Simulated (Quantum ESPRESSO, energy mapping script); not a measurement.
# Spin model of MnS (Browneite) from collinear orders

How strongly do the moments of MnS (Browneite) couple under PBE+U (4 eV), QE, GBRV? The plan is to run several orders and fit a Heisenberg model.

Program: Quantum ESPRESSO 7.5. Level of theory: PBE with U = 4 eV on Mn d, ortho-atomic projectors; plane waves, U on orthogonalised atomic orbitals unless named otherwise, collinear spin, no spin–orbit coupling. Results are calculated unless marked as measured.

## (1) The structure

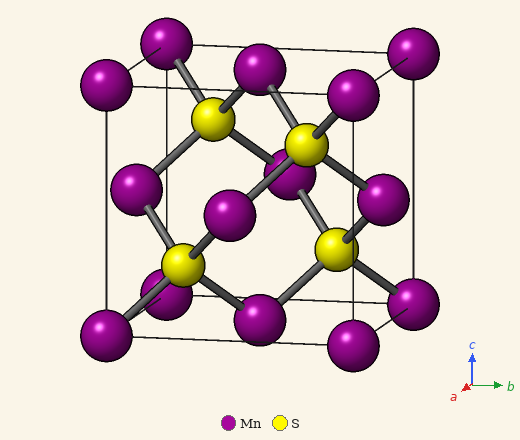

The starting structure, seen slightly off an axis (manganese purple, sulfur yellow). This picture shows the conventional cell, with its axes. Bonds to atoms that aren't drawn are left out. Some periodic images of atoms are drawn too.

Structure file:

```cif
data_structure
_symmetry_space_group_name_H-M 'F-43m'
_symmetry_Int_Tables_number 216
_cell_length_a 5.6000
_cell_length_b 5.6000
_cell_length_c 5.6000
_cell_angle_alpha 90.000
_cell_angle_beta 90.000
_cell_angle_gamma 90.000
_cell_volume 175.62
loop_
_atom_site_label
_atom_site_type_symbol
_atom_site_symmetry_multiplicity
_atom_site_Wyckoff_symbol
_atom_site_fract_x
_atom_site_fract_y
_atom_site_fract_z
_atom_site_occupancy
Mn1 Mn 4 a 0.00000 0.00000 0.00000 1
S1 S 4 d 0.25000 0.25000 0.75000 1
```

The U corrects the self-interaction that lets semilocal functionals spread d and f electrons too far. Its value here is typed, not computed. These runs use Quantum ESPRESSO.

## (2) Run 1 (parallel; cell A, 4 atoms)

Each cell gets its own parallel run on the same mesh, so that most of the mesh error cancels in the differences.

The potential files are GBRV's for PBE; pw.x takes the functional from them.

pw.in

```
&control
  calculation = 'scf'
  prefix = 'pw'
  outdir = './tmp/'
  pseudo_dir = './pseudo/'
  verbosity = 'low'
/
&system
  ibrav = 0
  nat = 4
  ntyp = 2
  ecutwfc = 45
  ecutrho = 360
  nbnd = 38
  occupations = 'smearing'
  smearing = 'fd'
  degauss = 0.00367493
  nspin = 2
  starting_magnetization(1) = 0.3000
/
&electrons
  conv_thr = 1.0e-08
  electron_maxstep = 120
  mixing_beta = 0.3
  mixing_mode = 'plain'
/
ATOMIC_SPECIES
  Mn 54.9380 Mn.upf
  S 32.0600 S.upf
CELL_PARAMETERS angstrom
  0.00000000 -2.80000000 -2.80000000
  0.00000000 2.80000000 -2.80000000
  5.60000000 0.00000000 0.00000000
ATOMIC_POSITIONS crystal
  Mn 0.50000000 0.50000000 0.50000000
  Mn 0.00000000 0.00000000 0.00000000
  S 0.00000000 0.50000000 0.75000000
  S 0.50000000 0.00000000 0.25000000
K_POINTS automatic
  5 5 4 0 0 0
HUBBARD {ortho-atomic}
U Mn-3d 4
```

Command:

```
> OMP_NUM_THREADS=1 mpirun -n 4 pw.x -nk 4 -in pw.in > pw.out
```

The program printed:

```text
Program PWSCF v.7.5 starts
[...]
unit-cell volume          =     592.5578 (a.u.)^3
     number of atoms/cell      =            4
[...]
number of electrons       =        42.00
     number of Kohn-Sham states=           38
     kinetic-energy cutoff     =      45.0000  Ry
     charge density cutoff     =     360.0000  Ry
     scf convergence threshold =      1.0E-08
[...]
Exchange-correlation=  SLA  PW   PBX  PBC
[...]
Hubbard projectors: ortho-atomic
     Hubbard parameters of DFT+U (Dudarev formulation) in eV:
[...]
atomic species   magnetization
[...]
8 Sym. Ops. (no inversion) found
[...]
number of k points=    18  Fermi-Dirac smearing, width (Ry)=  0.0037
[...]
Number of occupied Hubbard levels =   10.0000
     Atomic wfc used for Hubbard projectors are orthogonalized
[...]
iteration #  1     ecut=    45.00 Ry     beta= 0.30
[...]
Number of occupied Hubbard levels =    9.9459
     total energy              =    -470.45642007 Ry
     estimated scf accuracy    <       1.03397065 Ry
     total magnetization       =    10.00 Bohr mag/cell
     absolute magnetization    =    10.00 Bohr mag/cell
     iteration #  2     ecut=    45.00 Ry     beta= 0.30
[...]
total energy              =    -470.63735584 Ry
     estimated scf accuracy    <       0.04784505 Ry
     total magnetization       =    10.00 Bohr mag/cell
     absolute magnetization    =    10.00 Bohr mag/cell
     iteration #  3     ecut=    45.00 Ry     beta= 0.30
[...]
total energy              =    -470.65336654 Ry
     estimated scf accuracy    <       0.01970124 Ry
     total magnetization       =    10.00 Bohr mag/cell
     absolute magnetization    =    10.00 Bohr mag/cell
     iteration #  4     ecut=    45.00 Ry     beta= 0.30
[...]
total energy              =    -470.65465271 Ry
     estimated scf accuracy    <       0.00254745 Ry
     total magnetization       =    10.00 Bohr mag/cell
     absolute magnetization    =    10.00 Bohr mag/cell
     iteration #  5     ecut=    45.00 Ry     beta= 0.30
[...]
total energy              =    -470.65507794 Ry
     estimated scf accuracy    <       0.00016473 Ry
     total magnetization       =    10.00 Bohr mag/cell
     absolute magnetization    =    10.00 Bohr mag/cell
     iteration #  6     ecut=    45.00 Ry     beta= 0.30
[...]
total energy              =    -470.65512314 Ry
     estimated scf accuracy    <       0.00003774 Ry
     total magnetization       =    10.00 Bohr mag/cell
     absolute magnetization    =    10.00 Bohr mag/cell
     iteration #  7     ecut=    45.00 Ry     beta= 0.30
[...]
total energy              =    -470.65513823 Ry
     estimated scf accuracy    <       0.00004555 Ry
     total magnetization       =    10.00 Bohr mag/cell
     absolute magnetization    =    10.00 Bohr mag/cell
     iteration #  8     ecut=    45.00 Ry     beta= 0.30
[...]
total energy              =    -470.65514817 Ry
     estimated scf accuracy    <       0.00000026 Ry
     total magnetization       =    10.00 Bohr mag/cell
     absolute magnetization    =    10.00 Bohr mag/cell
     iteration #  9     ecut=    45.00 Ry     beta= 0.30
[...]
total energy              =    -470.65514856 Ry
     estimated scf accuracy    <       0.00000008 Ry
     total magnetization       =    10.00 Bohr mag/cell
     absolute magnetization    =    10.00 Bohr mag/cell
     iteration # 10     ecut=    45.00 Ry     beta= 0.30
[...]
Magnetic moment per site  (integrated on atomic sphere of radius R)
     atom   1 (R=0.253)  charge= 12.9050  magn=  4.3634
     atom   2 (R=0.253)  charge= 12.9056  magn=  4.3637
     atom   3 (R=0.253)  charge=  4.2532  magn=  0.0494
     atom   4 (R=0.253)  charge=  4.2532  magn=  0.0494
     End of self-consistent calculation
     =================== HUBBARD OCCUPATIONS ===================
     ------------------------ ATOM    1 ------------------------
     Tr[ns(  1)] (up, down, total) =   4.95761  0.26095  5.21856
     Atomic magnetic moment for atom   1 =   4.69666
     SPIN  1
     eigenvalues:
       0.989  0.989  0.989  0.996  0.996
     eigenvectors (columns):
      -0.000 -0.000  0.000  0.500 -0.866
       0.000 -0.252  0.968 -0.000  0.000
       1.000  0.000 -0.000 -0.000 -0.000
      -0.000  0.000 -0.000 -0.866 -0.500
      -0.000  0.968  0.252  0.000  0.000
     occupation matrix ns (before diag.):
       0.996 -0.000  0.000  0.000  0.000
      -0.000  0.989 -0.000  0.000  0.000
       0.000 -0.000  0.989  0.000  0.000
       0.000  0.000  0.000  0.996 -0.000
[...]
SPIN  2
     eigenvalues:
[...]
eigenvectors (columns):
[...]
occupation matrix ns (before diag.):
[...]
------------------------ ATOM    2 ------------------------
     Tr[ns(  2)] (up, down, total) =   4.95761  0.26095  5.21856
     Atomic magnetic moment for atom   2 =   4.69666
     SPIN  1
     eigenvalues:
[...]
eigenvectors (columns):
[...]
occupation matrix ns (before diag.):
[...]
SPIN  2
     eigenvalues:
[...]
eigenvectors (columns):
[...]
occupation matrix ns (before diag.):
       0.022 -0.000 -0.000  0.000  0.000
      -0.000  0.072 -0.000  0.000  0.000
      -0.000 -0.000  0.072  0.000  0.000
       0.000  0.000  0.000  0.022 -0.000
       0.000  0.000  0.000 -0.000  0.072
     Number of occupied Hubbard levels =   10.4371
 ------ SPIN UP ------------
          k = 0.0000 0.0000 0.0000 (  2983 PWs)   bands (ev):
   -74.9949 -74.9948 -43.7252 -43.7232 -43.7232 -43.7219 -43.7218 -43.7218
    -6.2712  -5.4723   0.8030   1.0086   1.0086   1.0090   1.7479   1.7479
     1.9943   1.9945   2.1888   2.2625   3.3567   4.6491   4.6491   7.1680
     7.1680   7.1684   8.4441  10.0542  11.7157  13.2553  13.2553  13.2561
    16.6387  18.0282  18.0286  18.1645  18.1645  18.9170
          k = 0.1768 0.0000 0.0000 (  3015 PWs)   bands (ev):
   -74.9949 -74.9948 -43.7247 -43.7230 -43.7230 -43.7225 -43.7220 -43.7220
    -6.1599  -5.5941   0.8227   0.9558   1.0845   1.0845   1.5903   1.5903
     1.9474   1.9777   2.0224   2.1599   4.0442   5.0128   5.0128   6.3040
     6.7524   6.7524   9.5109  10.2659  11.8445  12.6968  13.7738  13.7738
    15.7406  16.3670  16.7715  16.7715  18.1266  18.7434
          k =-0.3536 0.0000-0.0000 (  2982 PWs)   bands (ev):
   -74.9949 -74.9949 -43.7236 -43.7236 -43.7225 -43.7225 -43.7225 -43.7225
    -5.8826  -5.8826   0.8665   0.8665   1.3009   1.3009   1.3009   1.3009
[...]
15.0596  15.0596  15.0596  15.0596  18.3996  18.3996
          k = 0.0000 0.1414-0.1414 (  2996 PWs)   bands (ev):
[...]
15.7880  16.3497  16.8021  17.1080  17.5142  19.1129
          k = 0.1768 0.1414-0.1414 (  3014 PWs)   bands (ev):
[...]
14.5740  15.5980  16.9434  17.3290  17.5216  18.5372
          k =-0.3536 0.1414-0.1414 (  3008 PWs)   bands (ev):
[...]
14.5248  14.5248  16.6856  16.6856  18.5407  18.5407
          k = 0.0000 0.2828-0.2828 (  3028 PWs)   bands (ev):
[...]
14.4402  14.9071  16.4062  17.5402  17.7644  18.9140
          k = 0.1768 0.2828-0.2828 (  3010 PWs)   bands (ev):
[...]
14.3456  14.8187  17.3956  18.1281  18.3028  18.5599
          k =-0.3536 0.2828-0.2828 (  3004 PWs)   bands (ev):
[...]
14.3694  14.3695  18.1724  18.1724  18.8280  18.8281
          k = 0.0000 0.0000-0.2828 (  3009 PWs)   bands (ev):
[...]
14.5502  14.9687  15.3630  18.2736  18.5498  20.1662
          k = 0.1768 0.0000-0.2828 (  3025 PWs)   bands (ev):
[...]
k =-0.3536 0.0000-0.2828 (  3034 PWs)   bands (ev):
[...]
k = 0.0000 0.1414-0.4243 (  3027 PWs)   bands (ev):
[...]
k = 0.1768 0.1414-0.4243 (  3028 PWs)   bands (ev):
[...]
k =-0.3536 0.1414-0.4243 (  3016 PWs)   bands (ev):
[...]
k = 0.0000 0.0000-0.5657 (  3048 PWs)   bands (ev):
[...]
k = 0.1768 0.0000-0.5657 (  3029 PWs)   bands (ev):
[...]
k =-0.3536 0.0000-0.5657 (  3028 PWs)   bands (ev):
[...]
------ SPIN DOWN ----------
          k = 0.0000 0.0000 0.0000 (  2983 PWs)   bands (ev):
[...]
k = 0.1768 0.0000 0.0000 (  3015 PWs)   bands (ev):
[...]
k =-0.3536 0.0000-0.0000 (  2982 PWs)   bands (ev):
[...]
k =-0.3536 0.1414-0.1414 (  3008 PWs)   bands (ev):
[...]
k =-0.3536 0.2828-0.2828 (  3004 PWs)   bands (ev):
[...]
k = 0.1768 0.0000-0.2828 (  3025 PWs)   bands (ev):
[...]
k =-0.3536 0.0000-0.2828 (  3034 PWs)   bands (ev):
[...]
k = 0.0000 0.1414-0.4243 (  3027 PWs)   bands (ev):
[...]
k = 0.1768 0.1414-0.4243 (  3028 PWs)   bands (ev):
[...]
15.8977  16.3065  18.0554  18.4019  19.6891  19.7124
          k =-0.3536 0.1414-0.4243 (  3016 PWs)   bands (ev):
[...]
15.7850  15.7850  18.6925  18.6926  19.5989  19.5990
          k = 0.0000 0.0000-0.5657 (  3048 PWs)   bands (ev):
[...]
17.3391  18.1201  18.1202  19.0720  19.5118  20.3269
          k = 0.1768 0.0000-0.5657 (  3029 PWs)   bands (ev):
[...]
10.7915  10.8467  12.9014  13.0054  13.9679  14.2064  15.5553  16.4164
    16.8853  17.3455  18.1891  18.3264  19.7321  20.3182
          k =-0.3536 0.0000-0.5657 (  3028 PWs)   bands (ev):
   -69.8689 -69.8689 -38.7116 -38.7116 -38.7105 -38.7105 -38.7093 -38.7093
    -5.1670  -5.1670   3.0797   3.0798   3.4109   3.4109   4.3041   4.3041
     8.8944   8.8944   9.6853   9.6853  10.2607  10.2607  10.6402  10.6402
    11.0306  11.0306  13.7560  13.7561  14.1556  14.1557  14.9333  14.9333
    16.4173  16.4173  18.6286  18.6287  19.6065  19.6065
     the Fermi energy is     7.8108 ev
!    total energy              =    -470.65514872 Ry
     estimated scf accuracy    <          3.5E-09 Ry
     smearing contrib. (-TS)   =      -0.00000001 Ry
     internal energy E=F+TS    =    -470.65514871 Ry
     The total energy is F=E-TS. E is the sum of the following terms:
     one-electron contribution =    -315.49792561 Ry
     hartree contribution      =     168.64816617 Ry
     xc contribution           =     -70.45195156 Ry
     ewald contribution        =    -253.43760863 Ry
     Hubbard energy            =       0.08417091 Ry
     total magnetization       =    10.00 Bohr mag/cell
     absolute magnetization    =    10.00 Bohr mag/cell
     convergence has been achieved in  10 iterations
=------------------------------------------------------------------------------=
   JOB DONE.
=------------------------------------------------------------------------------=
```

Wall time 21 s (4 MPI ranks of Arm Neoverse V1, shared host); peak memory 0.46 GiB.

Spin moment in the sphere by atom:

```csv
atom,spin moment in the sphere (μB)
Mn1,4.36
Mn2,4.36
S3,0.05
S4,0.05
```

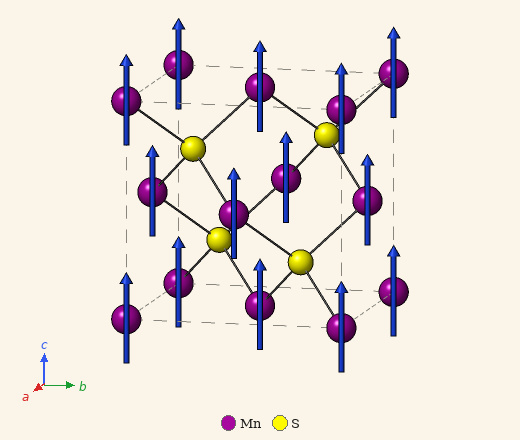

Spin moment in the sphere as arrows, the longest 4.36 μB. Up and down stand for the sign. Arrows give size and sign along the axis of quantisation, drawn up and down the page. Bonds to atoms that aren't drawn are left out. Some periodic images of atoms are drawn too.

The run ends ferromagnetic.

## (3) Order 2: compensated +−, cell A of 4 atoms

This order reverses 8 of the 12 neighbours at 3.96 Å, 0 of the 6 neighbours at 5.60 Å and 16 of the 24 neighbours at 6.86 Å, counted for an average magnetic atom.

pw.in: that of step 2 with these lines changed.

```diff
@@ -10,6 +10,6 @@
   nat = 4
-  ntyp = 2
+  ntyp = 3
   ecutwfc = 45
   ecutrho = 360
-  nbnd = 38
+  nbnd = 33
   occupations = 'smearing'
@@ -19,2 +19,3 @@
   starting_magnetization(1) = 0.3000
+  starting_magnetization(2) = -0.3000
 /
@@ -27,3 +28,4 @@
 ATOMIC_SPECIES
-  Mn 54.9380 Mn.upf
+  Mn1 54.9380 Mn.upf
+  Mn2 54.9380 Mn.upf
   S 32.0600 S.upf
@@ -34,4 +36,4 @@
 ATOMIC_POSITIONS crystal
-  Mn 0.50000000 0.50000000 0.50000000
-  Mn 0.00000000 0.00000000 0.00000000
+  Mn1 0.50000000 0.50000000 0.50000000
+  Mn2 0.00000000 0.00000000 0.00000000
   S 0.00000000 0.50000000 0.75000000
@@ -41,2 +43,3 @@
 HUBBARD {ortho-atomic}
-U Mn-3d 4
+U Mn1-3d 4
+U Mn2-3d 4
```

The program printed:

```text
[banner, memory and clock lines left out]
Program PWSCF v.7.5 starts
[...]
unit-cell volume          =     592.5578 (a.u.)^3
     number of atoms/cell      =            4
[...]
number of electrons       =        42.00
     number of Kohn-Sham states=           33
     kinetic-energy cutoff     =      45.0000  Ry
     charge density cutoff     =     360.0000  Ry
     scf convergence threshold =      1.0E-08
[...]
Exchange-correlation=  SLA  PW   PBX  PBC
[...]
Hubbard projectors: ortho-atomic
     Hubbard parameters of DFT+U (Dudarev formulation) in eV:
[...]
atomic species   magnetization
[...]
8 Sym. Ops. (no inversion) found
[...]
number of k points=    18  Fermi-Dirac smearing, width (Ry)=  0.0037
[...]
Number of occupied Hubbard levels =   10.0000
     Atomic wfc used for Hubbard projectors are orthogonalized
[...]
iteration #  1     ecut=    45.00 Ry     beta= 0.30
[...]
Number of occupied Hubbard levels =    9.9512
     total energy              =    -470.45413060 Ry
     estimated scf accuracy    <       1.07680018 Ry
     total magnetization       =     0.00 Bohr mag/cell
     absolute magnetization    =     9.50 Bohr mag/cell
     iteration #  2     ecut=    45.00 Ry     beta= 0.30
[...]
total energy              =    -470.64998492 Ry
     estimated scf accuracy    <       0.04652335 Ry
     total magnetization       =     0.00 Bohr mag/cell
     absolute magnetization    =     9.61 Bohr mag/cell
     iteration #  3     ecut=    45.00 Ry     beta= 0.30
[...]
total energy              =    -470.66747837 Ry
     estimated scf accuracy    <       0.02168743 Ry
     total magnetization       =     0.00 Bohr mag/cell
     absolute magnetization    =     9.60 Bohr mag/cell
[...]
total energy              =    -470.67044743 Ry
[...]
iteration # 11     ecut=    45.00 Ry     beta= 0.30
[...]
total energy              =    -470.67044738 Ry
     estimated scf accuracy    <       0.00000023 Ry
     total magnetization       =     0.00 Bohr mag/cell
     absolute magnetization    =     9.66 Bohr mag/cell
     iteration # 12     ecut=    45.00 Ry     beta= 0.30
[...]
Magnetic moment per site  (integrated on atomic sphere of radius R)
     atom   1 (R=0.253)  charge= 12.9106  magn=  4.2924
     atom   2 (R=0.253)  charge= 12.9112  magn= -4.2927
     atom   3 (R=0.253)  charge=  4.2452  magn= -0.0000
[...]
eigenvectors (columns):
[...]
occupation matrix ns (before diag.):
[...]
------------------------ ATOM    2 ------------------------
     Tr[ns(  2)] (up, down, total) =   0.30747  4.94715  5.25462
     Atomic magnetic moment for atom   2 =  -4.63968
     SPIN  1
     eigenvalues:
[...]
eigenvectors (columns):
[...]
occupation matrix ns (before diag.):
[...]
SPIN  2
     eigenvalues:
[...]
eigenvectors (columns):
[...]
occupation matrix ns (before diag.):
[...]
-0.000  0.000  0.000  0.995 -0.000
       0.000  0.000  0.000 -0.000  0.986
     Number of occupied Hubbard levels =   10.5092
 ------ SPIN UP ------------
          k = 0.0000 0.0000 0.0000 (  2983 PWs)   bands (ev):
   -74.9339 -69.8760 -43.6685 -43.6591 -43.6591 -38.7177 -38.7177 -38.7137
    -6.1916  -5.3370   1.2562   1.4008   1.4008   1.6015   2.1519   3.1349
     4.1797   4.1797   5.6864   6.0484   6.0484   8.8362   9.5284   9.7782
[...]
16.9287
          k = 0.1768 0.0000 0.0000 (  3015 PWs)   bands (ev):
[...]
16.1344
          k =-0.3536 0.0000-0.0000 (  2982 PWs)   bands (ev):
[...]
15.8347
          k = 0.0000 0.1414-0.1414 (  2996 PWs)   bands (ev):
[...]
k = 0.1768 0.1414-0.1414 (  3014 PWs)   bands (ev):
[...]
k =-0.3536 0.1414-0.1414 (  3008 PWs)   bands (ev):
[...]
k = 0.0000 0.2828-0.2828 (  3028 PWs)   bands (ev):
[...]
k =-0.3536 0.2828-0.2828 (  3004 PWs)   bands (ev):
[...]
------ SPIN DOWN ----------
          k = 0.0000 0.0000 0.0000 (  2983 PWs)   bands (ev):
[...]
k = 0.1768 0.0000 0.0000 (  3015 PWs)   bands (ev):
[...]
k =-0.3536 0.1414-0.4243 (  3016 PWs)   bands (ev):
[...]
k = 0.0000 0.0000-0.5657 (  3048 PWs)   bands (ev):
[...]
k = 0.1768 0.0000-0.5657 (  3029 PWs)   bands (ev):
[...]
16.4577
          k =-0.3536 0.0000-0.5657 (  3028 PWs)   bands (ev):
[...]
2.9817   3.7176   4.0594   4.6087   4.7781   9.4542   9.5337  10.1326
    10.2726  10.5499  12.8740  12.9585  13.0445  14.0110  14.1558  14.7572
    15.9079
     the Fermi energy is     7.2719 ev
!    total energy              =    -470.67044745 Ry
     estimated scf accuracy    <          2.1E-09 Ry
     smearing contrib. (-TS)   =      -0.00000000 Ry
     internal energy E=F+TS    =    -470.67044745 Ry
     The total energy is F=E-TS. E is the sum of the following terms:
     one-electron contribution =    -315.59006631 Ry
     hartree contribution      =     168.67551161 Ry
     xc contribution           =     -70.41736068 Ry
     ewald contribution        =    -253.43760863 Ry
     Hubbard energy            =       0.09907654 Ry
     total magnetization       =     0.00 Bohr mag/cell
     absolute magnetization    =     9.66 Bohr mag/cell
     convergence has been achieved in  12 iterations
```

Elapsed: 24 s, on 4 MPI ranks; peak memory 0.63 GiB; 97 s of CPU time.

Spin moment in the sphere by atom:

```csv
atom,spin moment in the sphere (μB)
Mn1,4.29
Mn2,-4.29
S3,0.00
S4,0.00
```

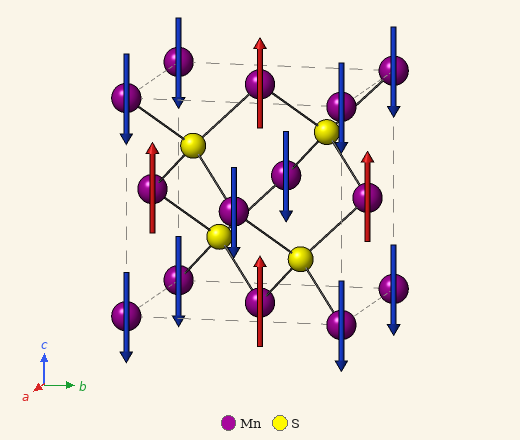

Spin moment in the sphere as arrows, the longest 4.29 μB. Up and down stand for the sign. Arrows give size and sign along the axis of quantisation, drawn up and down the page. The two directions have two colours. Bonds to atoms that aren't drawn are left out. Some periodic images of atoms are drawn too.

The run ends antiferromagnetic, 104.08 meV a magnetic atom below the parallel order of its cell.

[end of part 1 of 3]

[Logs and program files are shortened in this print: banners, set-up blocks, solver, clock and traceback lines can be left out without a mark of their own.]

[Logs are printed without paths, hosts, clocks, repeated set-up lines and the standing remarks that a program may print on its own settings, such as how far it seeks lower states.]

[Hosts, paths, dates, database ids (printed as entryN), source tags and the programs' standing remarks are cut or masked in the printed files.]

[Where a cell is said to come from a database of computed structures, the database is the Materials Project.]
